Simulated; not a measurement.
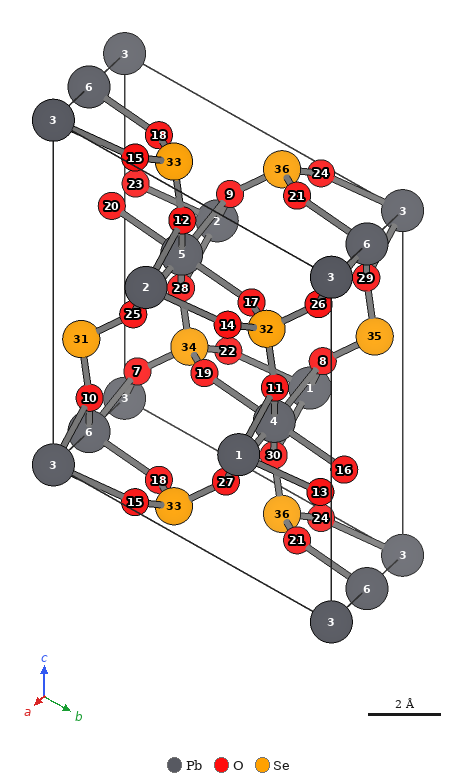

Fig. 1: The structure as given in the input (ball-and-stick view of the cell of the calculation, seen slightly off an axis; atoms are numbered from 1 in the order of the input). An atom can appear more than once, as a periodic image.

**PbSeO$_{4}$: single-point calculation (part 1 of 2)**

The run: single-point calculation of PbSeO$_{4}$ (Cmcm, 36 atoms in the cell). Method and program: DFT PBE, scalar-relativistic, plane waves, PAW, no spin polarisation.

The structure derives from a Materials Project entry. It belongs to a series of runs on one base structure; here: all 6 sites taken by Pb. Figures and captions count atoms from 1; the log counts them from 0 in places.

## What the program printed
```
Engine: dft, aarch64-unknown-linux-gnu
Pseudopotentials: kind: paw
Pseudopotential: Pb, paw, valence charge 14, recommended cutoff 420 eV (normal), Pb.paw
Pseudopotential: O, paw, valence charge 6, recommended cutoff 420 eV (normal), O.paw
Pseudopotential: Se, paw, valence charge 16, recommended cutoff 420 eV (normal), Se.paw
Functional definition: PBE
  parameter kappa = 0.804
  parameter beta = 0.06672455060314922
  exchange = pbe_x(kappa = kappa, mu = beta*pi^2/3)
  correlation = pbe_c(beta = beta)
Crystal: 36 atoms, lattice volume = 663.024 Å³
Basis set: ecut = 420 eV, 12979 PW (Γ), exchange–correlation on 120×120×144 points (8 copies of the dense FFT grid, shifted against one another)
Bands: 198, of which v1, the nominal top of the filled ones, is band 162 counted from 1 (161 counted from 0)
Symmetry: 24 space group operations
Space group: Cmcm (ITA 63), of the structure as read, at distance tolerance 8.7e-5 Å
k-points: 21 of 64
Non-local potential: Pb, projectors of the file, l = 0: 2, l = 1: 2, l = 2: 2, l = 3: 2
Non-local potential: O, projectors of the file, l = 0: 2, l = 1: 2, l = 2: 1
Non-local potential: Se, projectors of the file, l = 0: 2, l = 1: 2, l = 2: 3, l = 3: 1
PAW form: soft (Blöchl's): semilocal exchange-correlation on the pseudo side does not see the compensation charge
PAW one-centre angular grid: Pb, 590 points (default); XC on 64 Gauss nodes
PAW one-centre angular grid: O, 110 points (default); XC on 64 Gauss nodes
PAW one-centre angular grid: Se, 590 points (default); XC on 64 Gauss nodes
Initial density: superposition of atomic densities (neutral atoms: chi_scale 0, normalization atom), corrected by the library's trained network
Initial wavefunctions: pseudopotential atomic-orbital guess
Functional: x = pbe(κ = 0.804, μ = 0.2195149727645171), c = pbe(β = 0.06672455060314922)
SCF iter   1: F=—  HF=-117845.060395 eV  |F-HF|=—  |Δ(HF+E_count)|=         —  Δρ=2.55e-3  dr2=2.51e-2  ethr=1.77e-3  ⟨swp⟩=6.0  Hψ=18185  notcnv=0  defer=10
preconditioner: auto → Resta (q_TF=auto, 2.421 Å⁻¹)  ε∞=3.5  [insulator: Δε(μ)=2.644 eV  Ē_g=14.782 eV  σ=0.050 eV  W_gap=1.00  n_scr=154 (ndim 8)  ℏωp=23.4 eV  f_vac=0.206  D(μ)=0.00/eV (n_scr^D=0)  ε∞_Penn≈3.5]
SCF iter   2: F=—  HF=-117845.064902 eV  |F-HF|=—  |Δ(HF+E_count)|=   4.51e-3  Δρ=1.32e-3  dr2=5.89e-3  ethr=7.75e-6  ⟨swp⟩=2.0  Hψ=6171  notcnv=0  defer=196
SCF iter   3: F=—  HF=-117845.068024 eV  |F-HF|=—  |Δ(HF+E_count)|=   3.12e-3  Δρ=5.51e-4  dr2=2.26e-3  ethr=1.82e-6  ⟨swp⟩=2.0  Hψ=6165  notcnv=0  defer=196
SCF iter   4: F=—  HF=-117845.068533 eV  |F-HF|=—  |Δ(HF+E_count)|=   5.09e-4  Δρ=1.84e-4  dr2=2.73e-4  ethr=6.99e-7  ⟨swp⟩=2.0  Hψ=5055  notcnv=0  defer=196
SCF iter   5: F=—  HF=-117845.068560 eV  |F-HF|=—  |Δ(HF+E_count)|=   2.68e-5  Δρ=8.87e-5  dr2=5.38e-5  ethr=8.42e-8  ⟨swp⟩=2.0  Hψ=6104  notcnv=0  defer=196
SCF iter   6: F=—  HF=-117845.068092 eV  |F-HF|=—  |Δ(HF+E_count)|=   4.68e-4  Δρ=2.14e-5  dr2=3.90e-6  ethr=1.66e-8  ⟨swp⟩=2.0  Hψ=6226  notcnv=0  defer=196
SCF iter   7: F=—  HF=-117845.068093 eV  |F-HF|=—  |Δ(HF+E_count)|=   1.64e-6  Δρ=7.68e-6  dr2=6.47e-7  ethr=1.20e-9  ⟨swp⟩=2.0  Hψ=6889  notcnv=0  defer=196
SCF iter   8: F=-117845.068094 eV  HF=-117845.068094 eV  |F-HF|=6.90e-8  |Δ(HF+E_count)|=   6.09e-7  Δρ=2.66e-6  dr2=6.46e-8  ethr=3.09e-11  ⟨swp⟩=11.6  Hψ=31269  notcnv=0
SCF 1 converged in 8 iterations: F = -117845.068094 eV  dr2 = 6.46e-8
  greatest PAW one-centre occupation: 1.000 electrons in one spin orbital (limit 2), on the Se atom at site 35 (counted from 0), in its partial waves of l = 2
SCF converged after 8 iterations
Free energy (F): -117845.068094 eV
Harris-Foulkes:  -117845.068094 eV  (|F-HF|=6.90e-8)
Internal energy: -117845.068094 eV  (E = F + TS)
E sigma→0 (E₀):  -117845.068094 eV
Fermi energy:    5.409832 eV
--- Per-component energies (eV) ---
  E_band       = -4104.329810
  E_kinetic    = 6594.354138
  E_local      = -38571.733714  (includes V_loc(G=0)·N_el)
  E_nonlocal   = -249.772813
  E_hartree    = 16668.163228
  E_xc         = -3704.337561
  E_vxc        = -3620.383132  (∫ρ·V_xc dr)
  E_paw        = -77718.000327  (= ΣΔE_a)
  E_vpaw       = -1593.182021  (= ΣTr[D̂ρ^β])
  E_aug_tail   = 0.055858  (compensation charges beyond the density's cutoff)
  E_ewald      = -20863.796903
  E_smearing   = -0.000000  (= −TS)
  E_closure    = -0.000000  (closes the sum)
  Σ components = -117845.068094   (vs F -117845.068094, Δ=0.00e0)
--- Forces (eV/Å), atoms counted from 1 ---
  atom   1  Pb    -0.00000000    -0.00000000    -0.00000000
  atom   2  Pb    -0.00000000    -0.00000000     0.00000000
  atom   3  Pb    -0.00000000     0.00000000     0.00000000
  atom   4  Pb    -0.00000000     0.00000000     0.00000000
  atom   5  Pb    -0.00000000    -0.00000000     0.00000000
  atom   6  Pb    -0.00000000     0.00000000     0.00000000
  atom   7  O      0.00034944    -0.00771737    -0.00000000
  atom   8  O      0.00034944    -0.00771737    -0.00000000
  atom   9  O      0.00034944    -0.00771737    -0.00000000
  atom  10  O      0.00034944     0.00771737     0.00000000
  atom  11  O      0.00034944     0.00771737     0.00000000
  atom  12  O      0.00034944     0.00771737     0.00000000
  atom  13  O      0.00000000    -0.00935030     0.00353975
  atom  14  O      0.00000000    -0.00935030     0.00353975
  atom  15  O      0.00000000    -0.00935030     0.00353975
  atom  16  O      0.00000000    -0.00935030    -0.00353975
  atom  17  O      0.00000000    -0.00935030    -0.00353975
  atom  18  O      0.00000000    -0.00935030    -0.00353975
  atom  19  O     -0.00000000     0.00935030     0.00353975
  atom  20  O     -0.00000000     0.00935030     0.00353975
  atom  21  O     -0.00000000     0.00935030     0.00353975
  atom  22  O     -0.00000000     0.00935030    -0.00353975
  atom  23  O     -0.00000000     0.00935030    -0.00353975
  atom  24  O     -0.00000000     0.00935030    -0.00353975
  atom  25  O     -0.00034944     0.00771737     0.00000000
  atom  26  O     -0.00034944     0.00771737     0.00000000
  atom  27  O     -0.00034944     0.00771737     0.00000000
  atom  28  O     -0.00034944    -0.00771737    -0.00000000
  atom  29  O     -0.00034944    -0.00771737    -0.00000000
  atom  30  O     -0.00034944    -0.00771737    -0.00000000
  atom  31  Se    -0.00000000    -0.00453265     0.00000000
  atom  32  Se    -0.00000000    -0.00453265     0.00000000
  atom  33  Se    -0.00000000    -0.00453265     0.00000000
  atom  34  Se     0.00000000     0.00453265    -0.00000000
  atom  35  Se     0.00000000     0.00453265    -0.00000000
  atom  36  Se     0.00000000     0.00453265    -0.00000000
  max |Σ_I F_I| component: 5.20e-18 eV/Å
--- Stress (GPa, compression-positive) ---
        0.011077      -0.000000       0.000000
       -0.000000       0.081578       0.000000
        0.000000       0.000000      -0.038665
  P = ⅓ Tr σ = 0.0180 GPa (0.180 kbar)
--- Band table (eV; the first three rows and the last of 21) ---
  k-point 0: bands = ["-46.0876", "-46.0876", "-46.0876", "-46.0876", "-46.0876", "-46.0876", "-46.0854", "-46.0854", "-46.0854", "-46.0854", "-46.0854", "-46.0854", "-46.0831", "-46.0831", "-46.0831", "-46.0831", "-46.0831", "-46.0831", "-46.0412", "-46.0412", "-46.0412", "-46.0412", "-46.0412", "-46.0412", "-46.0321", "-46.0321", "-46.0321", "-46.0321", "-46.0321", "-46.0321", "-17.3457", "-17.2903", "-17.2844", "-17.2844", "-17.2790", "-17.2790", "-14.0857", "-14.0857", "-14.0671", "-14.0324",
      "-14.0241", "-14.0241", "-14.0026", "-14.0026", "-13.9799", "-13.9799", "-13.9440", "-13.9174", "-13.8692", "-13.8621", "-13.8621", "-13.8143", "-13.8143", "-13.7655", "-11.5286", "-11.5230", "-11.5230", "-11.5203", "-11.5169", "-11.5169", "-11.5157", "-11.5085", "-11.5085", "-11.4961", "-11.4961", "-11.4961", "-11.4713", "-11.4713", "-11.4697", "-11.4656", "-11.4649", "-11.4649", "-11.4388", "-11.4388", "-11.4386", "-11.4336", "-11.4336", "-11.4185", "-11.4026", "-11.4026",
      "-11.3941", "-11.3941", "-11.3568", "-11.3417", "-6.5143", "-5.9358", "-5.7049", "-5.7049", "-5.6080", "-5.6080", "-3.4714", "-3.4714", "-3.2928", "-3.2928", "-2.8540", "-1.9251", "-1.9251", "-1.8975", "-1.8781", "-1.8621", "-1.8621", "-1.8290", "-1.6388", "-1.6349", "-1.5563", "-1.5563", "-1.3749", "-1.3587", "-1.3587", "-0.7037", "-0.5555", "-0.5555", "-0.5374", "-0.5374", "0.9974", "0.9974", "1.0656", "1.0873", "1.0873", "1.1686",
      "1.2400", "1.2400", "1.3761", "1.3761", "1.4538", "1.5018", "1.5694", "1.5694", "1.7007", "1.8613", "1.8613", "1.9207", "2.0173", "2.0173", "2.0300", "2.0300", "2.0835", "2.1682", "2.1984", "2.2445", "2.2736", "2.2736", "2.4555", "2.6517", "2.6517", "2.6722", "2.7498", "2.7498", "2.9573", "2.9573", "2.9590", "2.9590", "2.9630", "2.9630", "2.9721", "3.1067", "3.1067", "3.1469", "3.2665", "3.4342",
      "3.4342", "4.0879", "6.7580", "7.4110", "7.4110", "7.5269", "7.5269", "7.9975", "8.2076", "8.3730", "8.7161", "8.8337", "8.8337", "8.8930", "8.8930", "9.3013", "9.3013", "9.4396", "9.4396", "9.5905", "10.1241", "10.1241", "10.3226", "10.3226", "10.3841", "10.6977", "10.8746", "10.8746", "10.9386", "10.9386", "11.0463", "11.2509", "11.2509", "11.3190", "11.4071", "11.5728", "11.5728", "11.6840"]
  k-point 1: bands = ["-46.0876", "-46.0876", "-46.0876", "-46.0876", "-46.0876", "-46.0876", "-46.0854", "-46.0854", "-46.0854", "-46.0854", "-46.0854", "-46.0854", "-46.0831", "-46.0831", "-46.0831", "-46.0831", "-46.0831", "-46.0831", "-46.0412", "-46.0412", "-46.0412", "-46.0412", "-46.0412", "-46.0412", "-46.0321", "-46.0321", "-46.0321", "-46.0321", "-46.0321", "-46.0321", "-17.3367", "-17.2947", "-17.2885", "-17.2836", "-17.2807", "-17.2791", "-14.1046", "-14.0612", "-14.0363", "-14.0287",
      "-14.0236", "-14.0180", "-14.0175", "-13.9942", "-13.9923", "-13.9876", "-13.9597", "-13.9232", "-13.8764", "-13.8512", "-13.8428", "-13.8357", "-13.8044", "-13.7758", "-11.5275", "-11.5237", "-11.5236", "-11.5196", "-11.5175", "-11.5169", "-11.5149", "-11.5104", "-11.5075", "-11.5026", "-11.4989", "-11.4963", "-11.4931", "-11.4684", "-11.4657", "-11.4654", "-11.4644", "-11.4632", "-11.4419", "-11.4391", "-11.4385", "-11.4385", "-11.4174", "-11.4114", "-11.4088", "-11.4008",
      "-11.3976", "-11.3603", "-11.3596", "-11.3582", "-6.4068", "-5.8690", "-5.8301", "-5.8041", "-5.6480", "-5.5888", "-3.6060", "-3.3118", "-3.2745", "-3.0530", "-2.9090", "-2.1565", "-2.0075", "-1.9120", "-1.8973", "-1.8319", "-1.8254", "-1.8034", "-1.6010", "-1.5516", "-1.5315", "-1.4952", "-1.4077", "-1.3448", "-1.3432", "-0.9417", "-0.7336", "-0.6073", "-0.5565", "-0.1221", "0.7872", "1.0675", "1.1048", "1.1276", "1.1897", "1.1900",
      "1.1925", "1.2179", "1.3020", "1.4576", "1.4587", "1.5085", "1.6557", "1.7108", "1.7326", "1.7560", "1.7572", "1.8912", "1.9325", "1.9385", "1.9645", "2.0632", "2.0739", "2.1792", "2.2243", "2.2270", "2.3536", "2.3730", "2.4739", "2.6659", "2.6754", "2.7421", "2.7626", "2.7756", "2.7920", "2.9250", "2.9602", "2.9670", "2.9695", "2.9714", "3.0223", "3.0855", "3.0906", "3.0949", "3.1670", "3.2012",
      "3.7803", "4.0719", "6.9664", "7.0053", "7.2932", "7.6234", "7.6359", "7.8980", "8.4628", "8.5606", "8.6627", "8.6814", "8.8053", "8.9228", "9.0359", "9.1210", "9.2894", "9.3370", "9.5165", "9.6132", "10.0181", "10.1797", "10.2071", "10.5044", "10.6745", "10.6911", "10.8866", "10.9183", "10.9294", "11.0237", "11.0432", "11.1741", "11.1797", "11.2444", "11.3585", "11.5271", "11.5354", "11.5689"]
```

Timing: the PBE single point behind this (36 atoms in its input) needed 36 s of wall time on 8 threads of Arm Neoverse V2, with a peak memory of 5.6 GiB. The command was `dft run input.yaml --threads 8 --pin off --max-ram 14336MiB --backend cpu --events-out ev --progress --plain --runs-dir out`. The host was shared with other jobs. The program was a development build.
